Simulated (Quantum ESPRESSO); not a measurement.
# Phonon branches of Sr

Sr (space group Fm3̄m, No. 225); a = 5.796 Å. Frequencies computed with LDA in Quantum ESPRESSO by density-functional perturbation theory on 4 × 4 × 4 wavevectors (a plane-wave cutoff of 925 eV and 12 × 12 × 12 k-points). Dots mark the points of the path between which the lines are smooth curves.

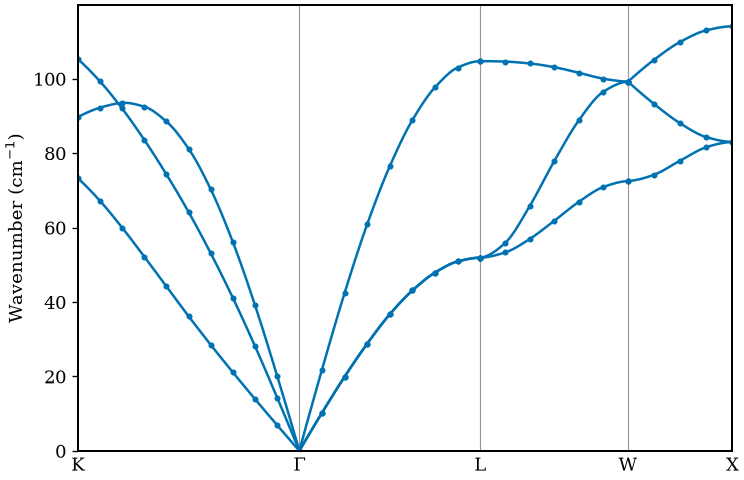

There is one atom in the primitive cell, so all three branches are acoustic. The top of the dispersion is 114 cm⁻¹, reached at X. Along Γ–L, for example, the two lowest branches coincide: they are the transverse acoustic pair, which reaches 51.9 cm⁻¹ at L. Next to Γ, towards K, the slopes of the three acoustic branches are 1.1, 2.3 and 3.3 km/s; these are the speeds of sound in that direction.

Measured cost of this study's runs, whether or not they are used above (LDA, Sr, 1 atom, cutoff 925.2 eV), all on 8 MPI ranks of Arm Neoverse V2, shared host:

| program | run | k-mesh | q-mesh | wall time |
| --- | --- | --- | --- | --- |
| Quantum ESPRESSO's pw.x | SCF | 12×12×12 | – | 6.2 s |
| Quantum ESPRESSO's ph.x | phonons by linear response | 12×12×12 | 4×4×4 | 25 min |
| Quantum ESPRESSO's epw.x | Wannier functions and couplings on the coarse meshes | 8×8×8 | 4×4×4 | 17 min |

Each time is that of one step. Some steps read the files of earlier runs, which need not all be listed here.

[This study's Quantum ESPRESSO runs used version 7.5.]
